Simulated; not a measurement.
# Single-point calculation, with input and output: CdTe

System: CdTe (F-43m, 8 atoms in the cell).
Method: DFT r2SCAN, scalar-relativistic, plane waves, PAW, no spin polarisation.

The structure derives from an entry of the Crystallography Open Database. It belongs to a series of runs on one base structure; here: the relaxed cell repeated 4 times.

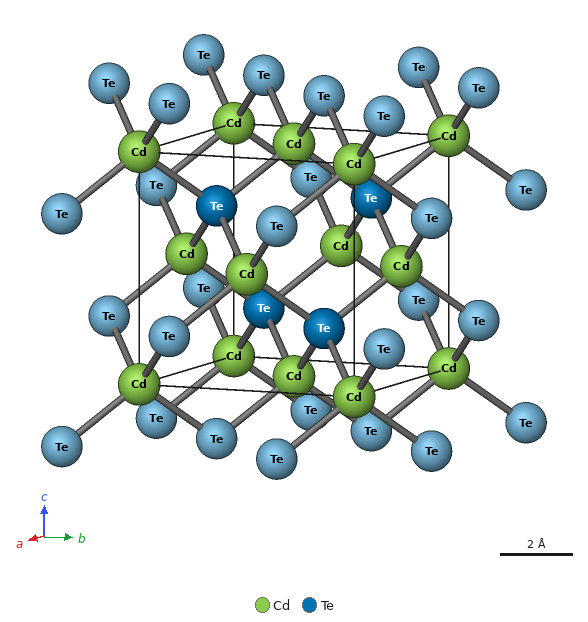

**Figure 1.** The input geometry (ball-and-stick view of the cell of the calculation, seen slightly off an axis; neighbours outside the cell are drawn fainter). An atom can appear more than once, as a periodic image. Near neighbours in the periodic cell (some may lie outside the picture): Cd has 4 Te at 2.84 Å; Te has 4 Cd at 2.84 Å.

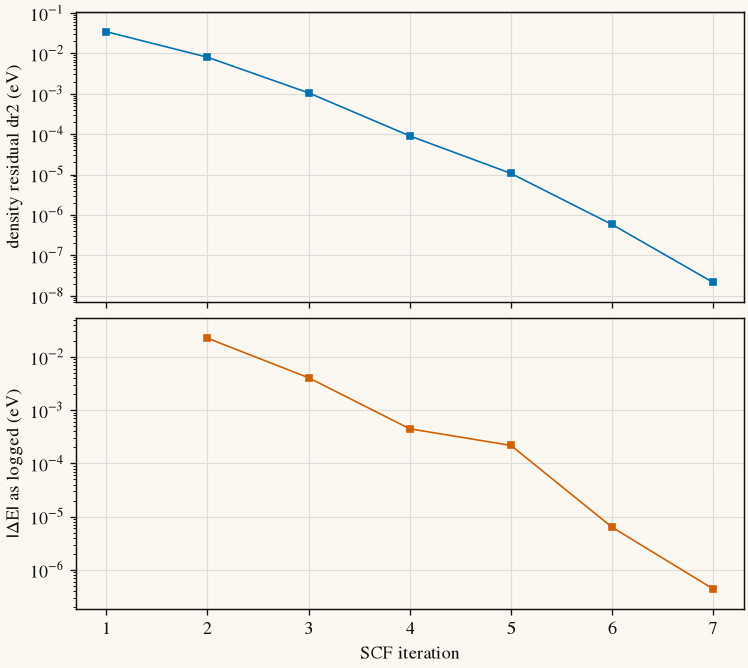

**Figure 2.** Convergence of the self-consistent field: density residual dr2 and size of the energy change against the SCF iteration. The residual falls at every step.

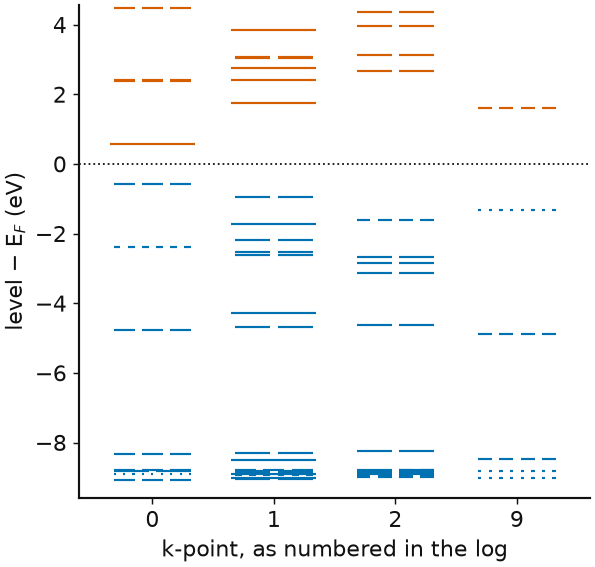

**Figure 3.** Kohn–Sham levels near the Fermi level (dotted) at the few k-points that the log prints; levels within 0.02 eV of each other stand side by side. Among these points the highest filled and lowest empty levels are 1.17 eV apart, which is the gap on the mesh.

The input and output of the run follow.

### The input
```yaml
crystal:
  lattice:
    - [0.0, 6.5557932479, 0.0]
    - [-6.5557932479, 0.0, 0.0]
    - [0.0, 0.0, 6.5557932479]
  atoms:
    - { symbol: Cd, position: [0.5, 0.0, 0.5] }
    - { symbol: Cd, position: [0.0, 0.5, 0.5] }
    - { symbol: Cd, position: [0.5, 0.5, 0.0] }
    - { symbol: Cd, position: [0.0, 0.0, 0.0] }
    - { symbol: Te, position: [0.75, 0.25, 0.75] }
    - { symbol: Te, position: [0.25, 0.75, 0.75] }
    - { symbol: Te, position: [0.75, 0.75, 0.25] }
    - { symbol: Te, position: [0.25, 0.25, 0.25] }
basis:
  ecutwfc: 500
kpoints:
  mp_grid: { grid: [4, 4, 4] }
hamiltonian:
  xc: r2scan
scf:
  occupations: { method: gaussian, width: 0.05 }
output:
  forces: true
  stress: true
  eigenvalues: true
```

Launch command:
```bash
dft run input.yaml --threads 1 --pin off --max-ram 2560MiB --backend cpu --events-out ev --progress --plain --runs-dir out
```

### What the program printed
```
Engine: dft, x86_64-unknown-linux-gnu
Pseudopotentials: kind: paw
Pseudopotential: Cd, paw, valence charge 20, recommended cutoff 500 eV (meta_gga), Cd.paw
Pseudopotential: Te, paw, valence charge 16, recommended cutoff 500 eV (meta_gga), Te.paw
Functional definition: r2SCAN
  parameter k0 = 0.174
  parameter k1 = 0.065
  parameter a1 = 4.9479
  exchange = r2scan_x(k0 = k0, k1 = k1, a1 = a1)
  correlation = r2scan_c
Crystal: 8 atoms, lattice volume = 281.758 Å³
Basis set: ecut = 500 eV, 7123 PW (Γ), exchange–correlation on 192×192×192 points (64 copies of the dense FFT grid, shifted against one another)
Bands: 87, of which v1, the nominal top of the filled ones, is band 72 counted from 1 (71 counted from 0)
Symmetry: 96 space group operations
Space group: F-43m (ITA 216), of the structure as read, at distance tolerance 6.6e-5 Å
k-points: 10 of 64 (time reversal used)
Non-local potential: Cd, projectors of the file, l = 0: 3, l = 1: 2, l = 2: 2, l = 3: 1
Non-local potential: Te, projectors of the file, l = 0: 2, l = 1: 2, l = 2: 2, l = 3: 2
PAW form: soft (Blöchl's): semilocal exchange-correlation on the pseudo side does not see the compensation charge
PAW frozen core: Cd, regenerated for the run's functional (the file was generated under x = pbe(κ = 0.804, μ = 0.2195149727645171), c = pbe(β = 0.06672455060314922))
PAW frozen core: Te, regenerated for the run's functional (the file was generated under x = pbe(κ = 0.804, μ = 0.2195149727645171), c = pbe(β = 0.06672455060314922))
PAW one-centre angular grid: Cd, 590 points (default); XC on 160 Gauss nodes
PAW one-centre angular grid: Te, 590 points (default); XC on 160 Gauss nodes
Initial density: superposition of atomic densities (neutral atoms: chi_scale 0, normalization atom), corrected by the library's trained network
Initial wavefunctions: pseudopotential atomic-orbital guess
Functional: x = r2scan, c = r2scan; τ floored in thin density (d = 2e-4 eV/Å³)
SCF iter   1: F=—  HF=-61056.532744 eV  |F-HF|=—  |Δ(HF+E_count)|=         —  Δρ=4.43e-3  dr2=3.42e-2  dr2_τ=4.27e-2  ethr=1.77e-3  ⟨swp⟩=6.4  Hψ=3243  notcnv=0  defer=20
preconditioner: auto → Resta (q_TF=auto, 2.440 Å⁻¹)  ε∞=3.5  [insulator: Δε(μ)=1.121 eV  Ē_g=11.775 eV  σ=0.050 eV  W_gap=1.00  n_scr=80 (ndim 8)  ℏωp=18.8 eV  f_vac=0.202  D(μ)=0.00/eV (n_scr^D=0)  ε∞_Penn≈3.5]
SCF iter   2: F=—  HF=-61056.555042 eV  |F-HF|=—  |Δ(HF+E_count)|=   2.23e-2  Δρ=2.40e-3  dr2=8.00e-3  dr2_τ=1.48e-3  ethr=2.38e-5  ⟨swp⟩=2.0  Hψ=1424  notcnv=0  defer=95
SCF iter   3: F=—  HF=-61056.559077 eV  |F-HF|=—  |Δ(HF+E_count)|=   4.04e-3  Δρ=6.13e-4  dr2=1.05e-3  dr2_τ=2.97e-5  ethr=5.56e-6  ⟨swp⟩=2.6  Hψ=1234  notcnv=0  defer=55
automatic band count: iteration 3 solves 83 bands in place of 87: the levels show a gap, and the empty bands left out lie too high to hold charge; the band table lists the bands solved (type scf.n_extra_bands for more)
SCF iter   4: F=—  HF=-61056.559522 eV  |F-HF|=—  |Δ(HF+E_count)|=   4.45e-4  Δρ=1.30e-4  dr2=9.06e-5  dr2_τ=3.73e-6  ethr=7.27e-7  ⟨swp⟩=2.0  Hψ=1135  notcnv=0  defer=55
SCF iter   5: F=—  HF=-61056.559739 eV  |F-HF|=—  |Δ(HF+E_count)|=   2.17e-4  Δρ=5.45e-5  dr2=1.07e-5  dr2_τ=3.30e-7  ethr=6.29e-8  ⟨swp⟩=2.0  Hψ=1335  notcnv=0  defer=55
SCF iter   6: F=—  HF=-61056.559745 eV  |F-HF|=—  |Δ(HF+E_count)|=   6.33e-6  Δρ=1.11e-5  dr2=5.83e-7  dr2_τ=8.25e-9  ethr=7.42e-9  ⟨swp⟩=2.0  Hψ=1135  notcnv=0  defer=55
SCF iter   7: F=-61056.559746 eV  HF=-61056.559746 eV  |F-HF|=4.93e-9  |Δ(HF+E_count)|=   4.40e-7  Δρ=2.66e-6  dr2=2.15e-8  dr2_τ=5.85e-10  ethr=6.94e-11  ⟨swp⟩=10.3  Hψ=3533  notcnv=0
SCF 1 converged in 7 iterations: F = -61056.559746 eV  dr2 = 2.15e-8
  greatest PAW one-centre occupation: 1.001 electrons in one spin orbital (limit 2), on the Cd atom at site 3 (counted from 0), in its partial waves of l = 1
SCF converged after 7 iterations
Free energy (F): -61056.559746 eV
Harris-Foulkes:  -61056.559746 eV  (|F-HF|=4.93e-9)
Internal energy: -61056.559746 eV  (E = F + TS)
E sigma→0 (E₀):  -61056.559746 eV
Fermi energy:    7.314354 eV
--- Per-component energies (eV) ---
  E_band       = -3365.414529
  E_kinetic    = 2741.043749
  E_local      = -21985.788123  (includes V_loc(G=0)·N_el)
  E_nonlocal   = -1102.703834
  E_hartree    = 11064.122485
  E_xc         = -1132.885193
  E_vxc        = -1429.123273  (∫ρ·V_xc dr)
  E_paw        = -35172.043655  (= ΣΔE_a)
  E_vpaw       = -3813.976552  (= ΣTr[D̂ρ^β])
  E_aug_tail   = -0.000128  (compensation charges beyond the density's cutoff)
  E_vtau       = 96.892787  (kinetic-family band-sum trace: ∫τ·v_τ [+ j·A + Jᵃ·Aᵃ] dr)
  E_ewald      = -15467.185386
  E_core_change = -1.119661  (= ΣΔE_core)
  E_smearing   = -0.000000  (= −TS)
  E_closure    = -0.000000  (closes the sum)
  Σ components = -61056.559746   (vs F -61056.559746, Δ=0.00e0)
--- Forces (eV/Å), atoms counted from 1 ---
  atom   1  Cd     0.00000000     0.00000000     0.00000000
  atom   2  Cd     0.00000000     0.00000000    -0.00000000
  atom   3  Cd     0.00000000     0.00000000     0.00000000
  atom   4  Cd     0.00000000     0.00000000    -0.00000000
  atom   5  Te    -0.00000000    -0.00000000     0.00000000
  atom   6  Te    -0.00000000    -0.00000000     0.00000000
  atom   7  Te    -0.00000000    -0.00000000     0.00000000
  atom   8  Te    -0.00000000    -0.00000000    -0.00000000
  max |Σ_I F_I| component: 2.86e-17 eV/Å
--- Stress (GPa, compression-positive) ---
        0.032441      -0.000000      -0.000000
        0.000000       0.032441      -0.000000
       -0.000000      -0.000000       0.032441
  P = ⅓ Tr σ = 0.0324 GPa (0.324 kbar)
--- Band table (eV; the first three rows and the last of 10) ---
  k-point 0: bands = ["-98.1342", "-98.1342", "-98.1342", "-98.1342", "-58.2864", "-58.2864", "-58.2864", "-58.2864", "-58.2864", "-58.2864", "-58.2864", "-58.2864", "-58.2864", "-58.2864", "-58.2864", "-58.2864", "-29.9638", "-29.9638", "-29.9638", "-29.9634", "-29.9634", "-29.9634", "-29.9628", "-29.9628", "-29.9628", "-29.9628", "-29.9628", "-29.9628", "-29.9534", "-29.9534", "-29.9534", "-29.9533", "-29.9533", "-29.9528", "-29.9528", "-29.9528", "-4.5913", "-4.1053", "-4.1053", "-4.1053", "-1.7515", "-1.7515", "-1.7515", "-1.5963", "-1.5963", "-1.5963", "-1.5963", "-1.5963", "-1.5963", "-1.5900", "-1.5900", "-1.5900", "-1.4983", "-1.4983", "-1.4697", "-1.4697", "-1.4697", "-1.0052", "-1.0052", "-1.0052", "2.5593", "2.5593", "2.5593", "4.9433", "4.9433", "4.9433", "4.9433", "4.9433", "4.9433", "6.7291", "6.7291", "6.7291", "7.8972", "9.6940", "9.6940", "9.6940", "9.7305", "9.7305", "9.7305", "11.8056", "11.8056", "11.8056", "14.5925"]
  k-point 1: bands = ["-98.1342", "-98.1342", "-98.1342", "-98.1342", "-58.2864", "-58.2864", "-58.2864", "-58.2864", "-58.2864", "-58.2864", "-58.2864", "-58.2864", "-58.2864", "-58.2864", "-58.2864", "-58.2864", "-29.9638", "-29.9637", "-29.9637", "-29.9634", "-29.9633", "-29.9633", "-29.9629", "-29.9629", "-29.9628", "-29.9628", "-29.9628", "-29.9628", "-29.9534", "-29.9533", "-29.9533", "-29.9533", "-29.9532", "-29.9529", "-29.9529", "-29.9529", "-4.5175", "-4.1719", "-4.1060", "-4.1060", "-1.7307", "-1.7307", "-1.7013", "-1.6212", "-1.6212", "-1.6183", "-1.6183", "-1.6155", "-1.6155", "-1.5816", "-1.5550", "-1.5550", "-1.5037", "-1.4941", "-1.4790", "-1.4790", "-1.4739", "-1.1897", "-0.9685", "-0.9685", "2.6221", "2.6221", "3.0418", "4.7102", "4.7102", "4.7830", "4.7830", "5.1482", "5.1482", "5.5874", "6.3794", "6.3794", "9.0644", "9.7258", "10.0793", "10.3624", "10.3624", "10.3838", "10.3838", "11.1737", "12.3584", "12.3584", "14.6429"]
  k-point 2: bands = ["-98.1342", "-98.1342", "-98.1342", "-98.1342", "-58.2864", "-58.2864", "-58.2864", "-58.2864", "-58.2864", "-58.2864", "-58.2864", "-58.2864", "-58.2864", "-58.2864", "-58.2864", "-58.2864", "-29.9636", "-29.9636", "-29.9634", "-29.9634", "-29.9633", "-29.9633", "-29.9631", "-29.9631", "-29.9631", "-29.9631", "-29.9628", "-29.9628", "-29.9533", "-29.9533", "-29.9532", "-29.9532", "-29.9531", "-29.9531", "-29.9530", "-29.9530", "-4.3411", "-4.3411", "-4.1068", "-4.1068", "-1.6780", "-1.6780", "-1.6780", "-1.6780", "-1.6328", "-1.6328", "-1.6265", "-1.6265", "-1.5848", "-1.5848", "-1.5251", "-1.5251", "-1.4970", "-1.4970", "-1.4841", "-1.4841", "-1.4617", "-1.4617", "-0.9332", "-0.9332", "2.6951", "2.6951", "4.1770", "4.1770", "4.4872", "4.4872", "4.6383", "4.6383", "5.6994", "5.6994", "5.6994", "5.6994", "9.9903", "9.9903", "10.4566", "10.4566", "11.2797", "11.2797", "11.6847", "11.6847", "12.7882", "12.7882", "13.4581"]
  k-point 9: bands = ["-98.1342", "-98.1342", "-98.1342", "-98.1342", "-58.2864", "-58.2864", "-58.2864", "-58.2864", "-58.2864", "-58.2864", "-58.2864", "-58.2864", "-58.2864", "-58.2864", "-58.2864", "-58.2864", "-29.9634", "-29.9634", "-29.9634", "-29.9634", "-29.9631", "-29.9631", "-29.9631", "-29.9631", "-29.9631", "-29.9631", "-29.9631", "-29.9631", "-29.9531", "-29.9531", "-29.9531", "-29.9531", "-29.9531", "-29.9531", "-29.9531", "-29.9531", "-4.2178", "-4.2178", "-4.2178", "-4.2178", "-1.6902", "-1.6902", "-1.6902", "-1.6902", "-1.6902", "-1.6902", "-1.6902", "-1.6902", "-1.4900", "-1.4900", "-1.4900", "-1.4900", "-1.4900", "-1.4900", "-1.4900", "-1.4900", "-1.1465", "-1.1465", "-1.1465", "-1.1465", "2.4460", "2.4460", "2.4460", "2.4460", "5.9929", "5.9929", "5.9929", "5.9929", "5.9929", "5.9929", "5.9929", "5.9929", "8.9335", "8.9335", "8.9335", "8.9335", "12.3530", "12.3530", "12.3530", "12.3530", "12.3530", "12.3530", "12.3530"]
```

### Key numbers

```tsv
quantity	value
outcome	converged
space group (tolerance 0.01 Å)	F-43m (216)
electrons treated	144
free energy	−61056.5597 eV
Fermi energy	7.314 eV
gap on the k-point mesh	1.17 eV
pressure	0.03 GPa
largest force (length of the vector)	under 0.001 eV/Å
hardware	1 thread of Intel Xeon @ 2.50GHz (Skylake/Cascade Lake), 189 GiB of memory available, shared host
wall time	52 s
peak memory	0.96 GiB
```
